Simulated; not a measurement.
## Al7In8Sb16 (charge +1): geometry relaxation (part 1 of 4)

System: Al7In8Sb16 (defect cell, 31 atoms in the cell, total charge +1).
Method: DFT PBE, scalar-relativistic, plane waves, PAW, spin-polarised.

The structure derives from a Materials Project entry. It belongs to a series of runs on one base structure; here: Al vacancy (site a), charge +1, atoms relaxed at the host's cell. Figures and captions count atoms from 1; the log counts them from 0 in places.

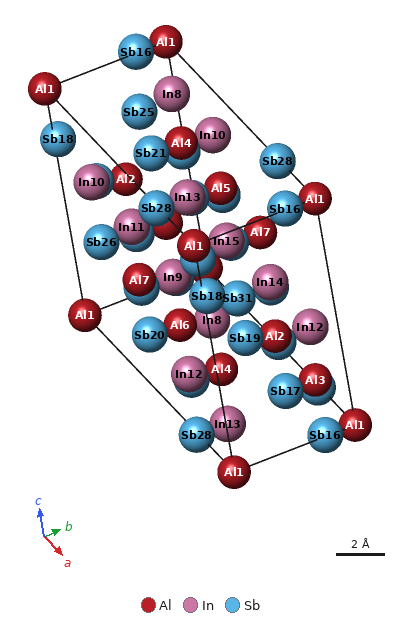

The input geometry (spheres-only view of the cell of the calculation, seen slightly off an axis; atoms are numbered from 1 in the order of the input). An atom can appear more than once, as a periodic image.

Input file
```yaml
crystal:
  lattice:
    - [-9.076637343, 0.0, 6.4307108725]
    - [0.0, 9.076637343, -6.4307108725]
    - [0.0, -9.076637343, -6.4307108725]
  atoms:
    - { symbol: Al, position: [0.0004539219, -0.0036464036, 0.9998613962] }
    - { symbol: Al, position: [0.000147536, 0.4996852629, 0.4957480312] }
    - { symbol: Al, position: [0.0003542105, 0.7501288826, 0.2500921128] }
    - { symbol: Al, position: [0.5041765257, 0.5042014593, 0.0041372667] }
    - { symbol: Al, position: [0.5003584237, 0.7501897414, 0.7501932219] }
    - { symbol: Al, position: [0.5002620049, 0.2501951867, 0.2500914021] }
    - { symbol: Al, position: [0.4964510961, 0.0005097415, 0.5001263137] }
    - { symbol: In, position: [0.2489171157, 0.7375236483, -0.0047732504] }
    - { symbol: In, position: [0.2496490583, 0.4958275737, 0.23777352] }
    - { symbol: In, position: [0.2423695581, 0.00453313, 0.7535888291] }
    - { symbol: In, position: [0.2418653026, 0.2537304132, 0.5046605284] }
    - { symbol: In, position: [0.7582935989, 0.0118194014, 0.2623570891] }
    - { symbol: In, position: [0.7513163438, 0.2466740729, -0.0118003542] }
    - { symbol: In, position: [0.7583189773, 0.7629736584, 0.5115501299] }
    - { symbol: In, position: [0.7511537029, 0.488770509, 0.7463300722] }
    - { symbol: Sb, position: [0.0001200946, 0.7526069591, 0.0062164274] }
    - { symbol: Sb, position: [0.0004059879, 0.5062976107, 0.252253755] }
    - { symbol: Sb, position: [-0.0008110245, 0.0318232237, 0.7696292803], spin: 0.5 }
    - { symbol: Sb, position: [-0.000791742, 0.2694025946, 0.5347033437], spin: 0.5 }
    - { symbol: Sb, position: [0.4972978324, 0.0056425493, 0.2572315984] }
    - { symbol: Sb, position: [0.5031964499, 0.2604382231, 0.0085291871] }
    - { symbol: Sb, position: [0.4975642041, 0.757908076, 0.5059583326] }
    - { symbol: Sb, position: [0.502997646, 0.5086079977, 0.760344023] }
    - { symbol: Sb, position: [0.2483908998, 0.7424941608, 0.7395675381] }
    - { symbol: Sb, position: [0.2408082244, 0.4702473743, 0.9669006928], spin: 0.5 }
    - { symbol: Sb, position: [0.246404647, 0.99409902, 0.4939175847] }
    - { symbol: Sb, position: [0.248534076, 0.2399811478, 0.2428774339] }
    - { symbol: Sb, position: [0.7521648271, 0.9917871695, 0.9942886497] }
    - { symbol: Sb, position: [0.7646656876, 0.2318847014, 0.7295462445], spin: 0.5 }
    - { symbol: Sb, position: [0.7542231923, 0.747994145, 0.2476926955] }
    - { symbol: Sb, position: [0.7521485911, 0.4947766755, 0.4914826904] }
  host:
    lattice:
      - [4.5383186715, 0.0, 0.0]
      - [0.0, 4.5383186715, 0.0]
      - [0.0, 0.0, 6.4307108725]
    atoms:
      - { symbol: Al, position: [0.0, 0.0, 0.0] }
      - { symbol: In, position: [0.5, 0.5, 0.5] }
      - { symbol: Sb, position: [0.0, 0.5, 0.2323865338] }
      - { symbol: Sb, position: [0.5, 0.0, 0.7676134662] }
total_charge: 1
basis:
  ecutwfc: 420
  xc_grid: 2
kpoints:
  mp_grid: { grid: [2, 2, 2], shift: [0.5, 0.5, 0.5] }
hamiltonian:
  xc: pbe
scf:
  occupations: { method: gaussian, width: 0.02 }
output:
  forces: true
  stress: false
  eigenvalues: true
  populations: true
  charged_corrections:
    defect_position: [0.0, 0.25, 0.75]
    epsilon: [[18.0148, 0.0, 0.0], [0.0, 18.0148, 0.0], [0.0, 0.0, 16.9512]]
  write_density: true
  write_potential: true
  elf: true
  volumetric_format: npy
magnetization:
  spin_polarized: true
relax:
  adjacent_minimum: "off"
  f_tol: 0.025
  max_steps: 45
```

Run on 4 threads of Intel Xeon @ 2.50GHz (Skylake/Cascade Lake), 32 GiB of memory available, shared host.

Launched with:
```bash
dft run input.yaml --threads 4 --pin off --max-ram 10240MiB --backend cpu --events-out ev --progress --plain --runs-dir out
```

Output
```
Engine: dft, x86_64-unknown-linux-gnu
Pseudopotentials: kind: paw
Pseudopotential: Al, paw, valence charge 3, recommended cutoff 420 eV (normal), Al.paw
Pseudopotential: In, paw, valence charge 13, recommended cutoff 420 eV (normal), In.paw
Pseudopotential: Sb, paw, valence charge 15, recommended cutoff 420 eV (normal), Sb.paw
Functional definition: PBE
  parameter kappa = 0.804
  parameter beta = 0.06672455060314922
  exchange = pbe_x(kappa = kappa, mu = beta*pi^2/3)
  correlation = pbe_c(beta = beta)
Crystal: 31 atoms, lattice volume = 1059.593 Å³
Basis set: ecut = 420 eV, 20833 PW (Γ), exchange–correlation on 150×150×150 points (8 copies of the dense FFT grid, shifted against one another)
Bands: 220, of which v1, the nominal top of the filled ones, is band 182 counted from 1 (181 counted from 0)
Symmetry: 1 space group operations
Space group: P1 (ITA 1), of the structure as read, at distance tolerance 1.0e-4 Å
Magnetic group: BNS 1.1 (UNI 1), of the structure as read, at distance tolerance 1.0e-4 Å
k-points: 4 of 8 (time reversal used)
Non-local potential: Al, projectors of the file, l = 0: 2, l = 1: 2, l = 2: 1
Non-local potential: In, projectors of the file, l = 0: 2, l = 1: 2, l = 2: 2, l = 3: 2
Non-local potential: Sb, projectors of the file, l = 0: 2, l = 1: 2, l = 2: 2, l = 3: 2
PAW form: soft (Blöchl's): semilocal exchange-correlation on the pseudo side does not see the compensation charge
PAW one-centre angular grid: Al, 110 points (default); XC on 64 Gauss nodes
PAW one-centre angular grid: In, 590 points (default); XC on 64 Gauss nodes
PAW one-centre angular grid: Sb, 590 points (default); XC on 64 Gauss nodes
Initial density: superposition of atomic densities (chi_scale 0.1, normalization cell)
Starting moments: Σ|m| = 2 μB on 4 of 31 sites
Initial wavefunctions: pseudopotential atomic-orbital guess
Functional: x = pbe(κ = 0.804, μ = 0.2195149727645171), c = pbe(β = 0.06672455060314922)
iter 1 solved again at ethr=2.02e-3 eV; its pass at ethr=3.10e-3 eV (dr2=7.36e0 eV) is discarded
SCF iter   1: F=—  HF=-152305.914898 eV  |F-HF|=—  |Δ(HF+E_count)|=         —  Δρ=1.51e-2 (↑1.38e-2 ↓1.51e-2)  dr2=7.34e0  dr2_m=7.44e-1  M=0.502 μB ∫|m|=0.524 μB  β_m=0.30  ethr=2.02e-3  ⟨swp⟩=2.4  Hψ=8820  notcnv=0
preconditioner: auto → Kerker (q_TF=auto, 2.283 Å⁻¹)  [metal: Δε(μ)=0.013 eV  Ē_g=10.914 eV  σ=0.020 eV  W_gap=0.35  n_scr=200 (ndim 8)  ℏωp=16.3 eV  f_vac=0.002  D(μ)=24.41/eV (n_scr^D=140)]
spin=Collinear: Kerker preconditioning applied to the charge; magnetization (m = ρ↑ − ρ↓) channel mixes plain (no charge-response kernel on spin).
SCF iter   2: F=—  HF=-152305.468079 eV  |F-HF|=—  |Δ(HF+E_count)|=   4.47e-1  Δρ=1.14e-2 (↑1.05e-2 ↓1.14e-2)  dr2=4.67e0  dr2_m=3.71e-1  M=0.499 μB ∫|m|=0.514 μB  β_m=0.30  ethr=2.02e-3  ⟨swp⟩=1.0  Hψ=1760  notcnv=0
SCF iter   3: F=—  HF=-152304.632808 eV  |F-HF|=—  |Δ(HF+E_count)|=   8.35e-1  Δρ=4.87e-3 (↑4.87e-3 ↓4.64e-3)  dr2=2.60e-1  dr2_m=1.86e-1  M=0.494 μB ∫|m|=0.504 μB  β_m=0.30  ethr=1.28e-3  ⟨swp⟩=4.2  Hψ=2808  notcnv=0
SCF iter   4: F=—  HF=-152304.641124 eV  |F-HF|=—  |Δ(HF+E_count)|=   8.32e-3  Δρ=3.43e-3 (↑3.43e-3 ↓3.32e-3)  dr2=1.55e-1  dr2_m=9.27e-2  M=0.489 μB ∫|m|=0.497 μB  β_m=0.30  ethr=7.15e-5  ⟨swp⟩=2.0  Hψ=2085  notcnv=0  defer=237
SCF iter   5: F=—  HF=-152304.703429 eV  |F-HF|=—  |Δ(HF+E_count)|=   6.23e-2  Δρ=2.42e-3 (↑2.32e-3 ↓2.42e-3)  dr2=3.62e-2  dr2_m=4.63e-2  M=0.482 μB ∫|m|=0.489 μB  β_m=0.30  ethr=4.25e-5  ⟨swp⟩=3.0  Hψ=2450  notcnv=0  defer=237
SCF iter   6: F=—  HF=-152304.717051 eV  |F-HF|=—  |Δ(HF+E_count)|=   1.36e-2  Δρ=1.60e-3 (↑1.57e-3 ↓1.60e-3)  dr2=6.07e-3  dr2_m=2.32e-2  M=0.475 μB ∫|m|=0.481 μB  β_m=0.30  ethr=9.95e-6  ⟨swp⟩=2.0  Hψ=2406  notcnv=0  defer=237
SCF iter   7: F=—  HF=-152304.722360 eV  |F-HF|=—  |Δ(HF+E_count)|=   5.31e-3  Δρ=1.15e-3 (↑1.10e-3 ↓1.15e-3)  dr2=2.20e-3  dr2_m=1.16e-2  M=0.469 μB ∫|m|=0.474 μB  β_m=0.30  ethr=1.67e-6  ⟨swp⟩=2.0  Hψ=2457  notcnv=0  defer=237
Mixer restart at iter 7: flushing history
spin-set hold released at iteration 7 (site moments contracting): the magnetisation degrees of freedom join the quasi-Newton model from the next iteration; the mixer history was flushed
SCF iter   8: F=—  HF=-152304.724617 eV  |F-HF|=—  |Δ(HF+E_count)|=   2.26e-3  Δρ=8.20e-4 (↑7.85e-4 ↓8.20e-4)  dr2=1.44e-3  dr2_m=5.81e-3  M=0.462 μB ∫|m|=0.467 μB  β_m=0.65  ethr=6.03e-7  ⟨swp⟩=1.1  Hψ=1552  notcnv=0  defer=237
SCF iter   9: F=—  HF=-152304.727961 eV  |F-HF|=—  |Δ(HF+E_count)|=   3.34e-3  Δρ=5.42e-5 (↑4.93e-5 ↓5.42e-5)  dr2=2.07e-4  dr2_m=7.77e-6  M=0.436 μB ∫|m|=0.440 μB  β_m=0.82  ethr=3.96e-7  ⟨swp⟩=2.0  Hψ=2035  notcnv=0  defer=237
SCF iter  10: F=—  HF=-152304.728230 eV  |F-HF|=—  |Δ(HF+E_count)|=   2.69e-4  Δρ=2.93e-5 (↑2.57e-5 ↓2.93e-5)  dr2=8.49e-5  dr2_m=1.72e-6  M=0.425 μB ∫|m|=0.429 μB  β_m=0.91  ethr=5.68e-8  ⟨swp⟩=2.0  Hψ=2021  notcnv=0  defer=237
SCF iter  11: F=—  HF=-152304.728354 eV  |F-HF|=—  |Δ(HF+E_count)|=   1.24e-4  Δρ=8.73e-6 (↑7.89e-6 ↓8.73e-6)  dr2=6.30e-6  dr2_m=1.54e-7  M=0.408 μB ∫|m|=0.412 μB  β_m=0.96  ethr=4.29e-9  ⟨swp⟩=15.1  Hψ=15976  notcnv=0
SCF iter  12: F=-152304.728356 eV  HF=-152304.728356 eV  |F-HF|=1.71e-7  |Δ(HF+E_count)|=   2.18e-6  Δρ=2.56e-6 (↑2.56e-6 ↓2.47e-6)  dr2=5.28e-7  dr2_m=7.80e-9  M=0.404 μB ∫|m|=0.408 μB  ethr=1.73e-9  ⟨swp⟩=10.6  Hψ=11929  notcnv=0
SCF 1 converged in 12 iterations: F = -152304.728356 eV  dr2 = 5.28e-7
  greatest PAW one-centre occupation: 0.996 electrons in one spin orbital (limit 2), on the Sb atom at site 24 (counted from 0), in its partial waves of l = 2
relax step   1: F+E_penalty+E_count = -152304.72835592 eV  Δ(F+E_penalty+E_count) = +0.000e0 eV  max|allowed force component| = 1.754e-1 eV/Å  Δτ_max = 0.0000 Å  (12 SCF iters, dr2 threshold 1.56e-5 eV, accepted)
Initial density: handed on by an earlier stage of this run
Starting moments: Σ|m| = 2 μB on 4 of 31 sites; this step starts from the density that it was given
Initial wavefunctions: those handed on with the density
iter 1 solved again at ethr=6.34e-6 eV; its pass at ethr=3.10e-3 eV (dr2=2.31e-2 eV) is discarded
SCF iter   1: F=—  HF=-152304.738314 eV  |F-HF|=—  |Δ(HF+E_count)|=         —  Δρ=1.86e-3 (↑1.12e-3 ↓1.86e-3)  dr2=2.53e-2  dr2_m=1.69e-2  M=0.411 μB ∫|m|=0.418 μB  β_m=0.30  ethr=6.34e-6  ⟨swp⟩=2.2  Hψ=5054  notcnv=0  defer=233
preconditioner: auto → Kerker (q_TF=auto, 2.283 Å⁻¹)  [metal: Δε(μ)=0.004 eV  Ē_g=11.030 eV  σ=0.020 eV  W_gap=0.11  n_scr=200 (ndim 8)  ℏωp=16.3 eV  f_vac=0.057  D(μ)=33.90/eV (n_scr^D=248)]
spin=Collinear: Kerker preconditioning applied to the charge; magnetization (m = ρ↑ − ρ↓) channel mixes plain (no charge-response kernel on spin).
SCF iter   2: F=—  HF=-152304.739874 eV  |F-HF|=—  |Δ(HF+E_count)|=   1.56e-3  Δρ=1.30e-3 (↑8.27e-4 ↓1.30e-3)  dr2=1.42e-2  dr2_m=8.53e-3  M=0.411 μB ∫|m|=0.416 μB  β_m=0.65  ethr=6.34e-6  ⟨swp⟩=1.0  Hψ=1527  notcnv=0  defer=233
SCF iter   3: F=—  HF=-152304.741948 eV  |F-HF|=—  |Δ(HF+E_count)|=   2.07e-3  Δρ=9.27e-5 (↑9.27e-5 ↓8.70e-5)  dr2=7.95e-4  dr2_m=3.60e-6  M=0.409 μB ∫|m|=0.412 μB  β_m=0.82  ethr=3.90e-6  ⟨swp⟩=2.0  Hψ=3010  notcnv=0  defer=233
SCF iter   4: F=—  HF=-152304.742277 eV  |F-HF|=—  |Δ(HF+E_count)|=   3.29e-4  Δρ=2.77e-5 (↑2.71e-5 ↓2.77e-5)  dr2=1.64e-4  dr2_m=1.06e-6  M=0.408 μB ∫|m|=0.411 μB  β_m=0.91  ethr=2.18e-7  ⟨swp⟩=2.0  Hψ=1810  notcnv=0  defer=233
SCF iter   5: F=—  HF=-152304.742269 eV  |F-HF|=—  |Δ(HF+E_count)|=   7.66e-6  Δρ=1.17e-5 (↑1.17e-5 ↓1.15e-5)  dr2=2.59e-5  dr2_m=5.24e-8  M=0.407 μB ∫|m|=0.410 μB  β_m=0.96  ethr=4.52e-8  ⟨swp⟩=2.0  Hψ=1943  notcnv=0  defer=233
SCF iter   6: F=—  HF=-152304.742273 eV  |F-HF|=—  |Δ(HF+E_count)|=   3.91e-6  Δρ=5.29e-6 (↑5.17e-6 ↓5.29e-6)  dr2=4.00e-6  dr2_m=4.38e-9  M=0.406 μB ∫|m|=0.409 μB  β_m=0.98  ethr=7.11e-9  ⟨swp⟩=2.0  Hψ=1976  notcnv=0  defer=233
SCF iter   7: F=-152304.742274 eV  HF=-152304.742274 eV  |F-HF|=1.48e-8  |Δ(HF+E_count)|=   1.18e-6  Δρ=2.50e-6 (↑2.50e-6 ↓2.41e-6)  dr2=8.75e-7  dr2_m=1.06e-9  M=0.406 μB ∫|m|=0.409 μB  ethr=5.28e-10  ⟨swp⟩=17.0  Hψ=15174  notcnv=0
SCF 2 converged in 7 iterations: F = -152304.742274 eV  dr2 = 8.75e-7
  greatest PAW one-centre occupation: 0.996 electrons in one spin orbital (limit 2), on the Sb atom at site 28 (counted from 0), in its partial waves of l = 2
relax step   2: F+E_penalty+E_count = -152304.74227405 eV  Δ(F+E_penalty+E_count) = -1.392e-2 eV  max|allowed force component| = 1.232e-1 eV/Å  Δτ_max = 0.0900 Å  (7 SCF iters, dr2 threshold 1.92e-6 eV, accepted)
SCF iter   1: F=—  HF=-152304.746641 eV  |F-HF|=—  |Δ(HF+E_count)|=         —  Δρ=1.05e-3 (↑6.99e-4 ↓1.05e-3)  dr2=7.22e-3  dr2_m=5.62e-3  M=0.407 μB ∫|m|=0.410 μB  β_m=0.30  ethr=2.69e-5  ⟨swp⟩=4.0  Hψ=4171  notcnv=0  defer=236
preconditioner: auto → Kerker (q_TF=auto, 2.283 Å⁻¹)  [metal: Δε(μ)=0.004 eV  Ē_g=11.023 eV  σ=0.020 eV  W_gap=0.11  n_scr=200 (ndim 8)  ℏωp=16.3 eV  f_vac=0.056  D(μ)=34.32/eV (n_scr^D=248)]
spin=Collinear: Kerker preconditioning applied to the charge; magnetization (m = ρ↑ − ρ↓) channel mixes plain (no charge-response kernel on spin).
SCF iter   2: F=—  HF=-152304.747378 eV  |F-HF|=—  |Δ(HF+E_count)|=   7.37e-4  Δρ=7.36e-4 (↑5.16e-4 ↓7.36e-4)  dr2=4.22e-3  dr2_m=2.84e-3  M=0.405 μB ∫|m|=0.408 μB  β_m=0.65  ethr=1.98e-6  ⟨swp⟩=1.0  Hψ=2024  notcnv=0  defer=236
SCF iter   3: F=—  HF=-152304.748203 eV  |F-HF|=—  |Δ(HF+E_count)|=   8.25e-4  Δρ=5.32e-5 (↑5.32e-5 ↓5.20e-5)  dr2=2.41e-4  dr2_m=1.86e-6  M=0.396 μB ∫|m|=0.399 μB  β_m=0.81  ethr=1.16e-6  ⟨swp⟩=2.0  Hψ=2470  notcnv=0  defer=236
SCF iter   4: F=—  HF=-152304.748575 eV  |F-HF|=—  |Δ(HF+E_count)|=   3.72e-4  Δρ=1.85e-5 (↑1.82e-5 ↓1.85e-5)  dr2=4.01e-5  dr2_m=7.59e-7  M=0.390 μB ∫|m|=0.393 μB  β_m=0.91  ethr=6.62e-8  ⟨swp⟩=2.0  Hψ=1941  notcnv=0  defer=236
SCF iter   5: F=—  HF=-152304.748579 eV  |F-HF|=—  |Δ(HF+E_count)|=   4.35e-6  Δρ=7.29e-6 (↑7.29e-6 ↓6.80e-6)  dr2=6.39e-6  dr2_m=7.08e-8  M=0.385 μB ∫|m|=0.388 μB  β_m=0.95  ethr=1.10e-8  ⟨swp⟩=2.0  Hψ=1975  notcnv=0  defer=236
SCF iter   6: F=—  HF=-152304.748581 eV  |F-HF|=—  |Δ(HF+E_count)|=   2.26e-6  Δρ=3.38e-6 (↑3.34e-6 ↓3.38e-6)  dr2=1.20e-6  dr2_m=2.18e-8  M=0.382 μB ∫|m|=0.385 μB  β_m=0.98  ethr=1.76e-9  ⟨swp⟩=2.0  Hψ=2980  notcnv=0  defer=236
iter 7 did not close the SCF: its close was put off for a magnetic moment that had not settled (scf_convergence_deferred on its scf_iter line)
SCF iter   7: F=-152304.748582 eV  HF=-152304.748582 eV  |F-HF|=5.01e-8  |Δ(HF+E_count)|=   6.38e-7  Δρ=1.46e-6 (↑1.46e-6 ↓1.33e-6)  dr2=1.75e-7  dr2_m=5.53e-9  M=0.380 μB ∫|m|=0.383 μB  β_m=0.99  ethr=2.61e-10  ⟨swp⟩=17.2  Hψ=13133  notcnv=0
SCF iter   8: F=-152304.748582 eV  HF=-152304.748582 eV  |F-HF|=7.51e-9  |Δ(HF+E_count)|=   1.29e-7  Δρ=6.11e-7 (↑5.72e-7 ↓6.11e-7)  dr2=3.27e-8  dr2_m=1.20e-9  M=0.379 μB ∫|m|=0.382 μB  ethr=4.81e-11  ⟨swp⟩=6.0  Hψ=10013  notcnv=0
SCF 3 converged in 8 iterations: F = -152304.748582 eV  dr2 = 3.27e-8
relax step   3: F+E_penalty+E_count = -152304.74858221 eV  Δ(F+E_penalty+E_count) = -6.308e-3 eV  max|allowed force component| = 2.637e-2 eV/Å  Δτ_max = 0.0421 Å  (8 SCF iters, dr2 threshold 9.49e-7 eV, accepted)
SCF iter   1: F=—  HF=-152304.749561 eV  |F-HF|=—  |Δ(HF+E_count)|=         —  Δρ=5.26e-4 (↑3.43e-4 ↓5.26e-4)  dr2=1.68e-3  dr2_m=1.45e-3  M=0.376 μB ∫|m|=0.379 μB  β_m=0.30  ethr=4.89e-6  ⟨swp⟩=3.2  Hψ=3963  notcnv=0  defer=236
preconditioner: auto → Kerker (q_TF=auto, 2.283 Å⁻¹)  [metal: Δε(μ)=0.002 eV  Ē_g=11.023 eV  σ=0.020 eV  W_gap=0.05  n_scr=200 (ndim 8)  ℏωp=16.3 eV  f_vac=0.056  D(μ)=35.94/eV (n_scr^D=248)]
spin=Collinear: Kerker preconditioning applied to the charge; magnetization (m = ρ↑ − ρ↓) channel mixes plain (no charge-response kernel on spin).
SCF iter   2: F=—  HF=-152304.749776 eV  |F-HF|=—  |Δ(HF+E_count)|=   2.15e-4  Δρ=3.69e-4 (↑2.55e-4 ↓3.69e-4)  dr2=9.99e-4  dr2_m=7.30e-4  M=0.377 μB ∫|m|=0.380 μB  β_m=0.65  ethr=4.62e-7  ⟨swp⟩=1.0  Hψ=2024  notcnv=0  defer=236
SCF iter   3: F=—  HF=-152304.750000 eV  |F-HF|=—  |Δ(HF+E_count)|=   2.24e-4  Δρ=2.66e-5 (↑2.59e-5 ↓2.66e-5)  dr2=4.77e-5  dr2_m=6.44e-7  M=0.381 μB ∫|m|=0.384 μB  β_m=0.81  ethr=2.74e-7  ⟨swp⟩=2.4  Hψ=2945  notcnv=0  defer=236
SCF iter   4: F=—  HF=-152304.750399 eV  |F-HF|=—  |Δ(HF+E_count)|=   3.99e-4  Δρ=8.98e-6 (↑8.81e-6 ↓8.98e-6)  dr2=8.44e-6  dr2_m=1.63e-7  M=0.384 μB ∫|m|=0.386 μB  β_m=0.91  ethr=1.31e-8  ⟨swp⟩=2.0  Hψ=1895  notcnv=0  defer=236
SCF iter   5: F=—  HF=-152304.750401 eV  |F-HF|=—  |Δ(HF+E_count)|=   1.01e-6  Δρ=3.48e-6 (↑3.48e-6 ↓3.10e-6)  dr2=1.31e-6  dr2_m=1.76e-8  M=0.386 μB ∫|m|=0.389 μB  β_m=0.95  ethr=2.32e-9  ⟨swp⟩=2.0  Hψ=1992  notcnv=0  defer=236
SCF iter   6: F=—  HF=-152304.750401 eV  |F-HF|=—  |Δ(HF+E_count)|=   5.42e-7  Δρ=1.49e-6 (↑1.48e-6 ↓1.49e-6)  dr2=2.21e-7  dr2_m=4.99e-9  M=0.388 μB ∫|m|=0.391 μB  β_m=0.98  ethr=3.60e-10  ⟨swp⟩=2.0  Hψ=2470  notcnv=0  defer=236
iter 7 did not close the SCF: its close was put off for a magnetic moment that had not settled (scf_convergence_deferred on its scf_iter line)
SCF iter   7: F=-152304.750401 eV  HF=-152304.750401 eV  |F-HF|=9.75e-9  |Δ(HF+E_count)|=   1.18e-7  Δρ=6.60e-7 (↑6.60e-7 ↓6.37e-7)  dr2=3.85e-8  dr2_m=1.32e-9  M=0.389 μB ∫|m|=0.391 μB  β_m=0.99  ethr=2.75e-11  ⟨swp⟩=15.0  Hψ=12325  notcnv=0
SCF iter   8: F=-152304.750401 eV  HF=-152304.750401 eV  |F-HF|=3.49e-10  |Δ(HF+E_count)|=   2.73e-8  Δρ=2.99e-7 (↑2.82e-7 ↓2.99e-7)  dr2=8.76e-9  dr2_m=2.62e-10  M=0.389 μB ∫|m|=0.392 μB  ethr=1.06e-11  ⟨swp⟩=5.9  Hψ=9259  notcnv=0
SCF 4 converged in 8 iterations: F = -152304.750401 eV  dr2 = 8.76e-9
relax step   4: F+E_penalty+E_count = -152304.75040119 eV  Δ(F+E_penalty+E_count) = -1.819e-3 eV  max|allowed force component| = 4.354e-3 eV/Å  Δτ_max = 0.0249 Å  (8 SCF iters, accepted)
```

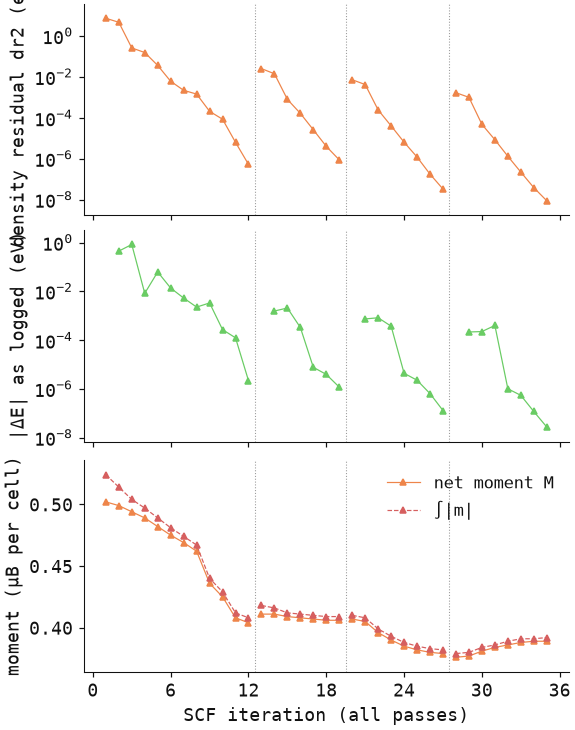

Convergence of the self-consistent field: density residual dr2, size of the energy change and magnetic moment against the SCF iteration. The dotted lines part the SCF passes of the relaxation: geometry steps, rejected trials and re-solves on a re-selected basis. The passes take 12, 7, 8 and 8 iterations. The net moment goes from 0.5 to 0.4 μB per cell.

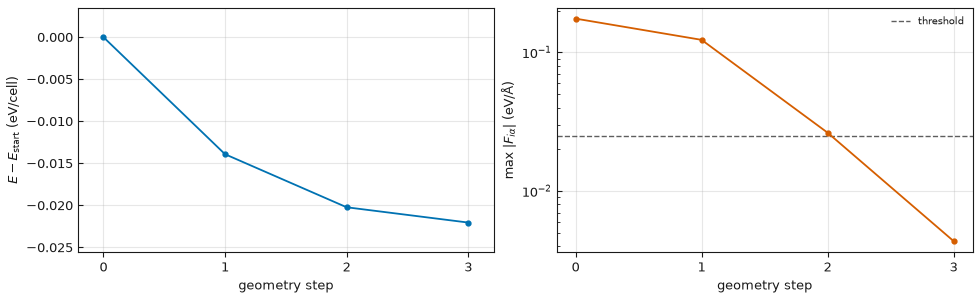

Progress of the relaxation, step by step (the first geometry is step 0 here and step 1 in the log).

The PBE relaxation behind this (31 atoms in its input) took 8.9 min of wall time on 4 threads of Intel Xeon Platinum 8259CL (Skylake/Cascade Lake). The machine was shared with other jobs. The program was a development build.
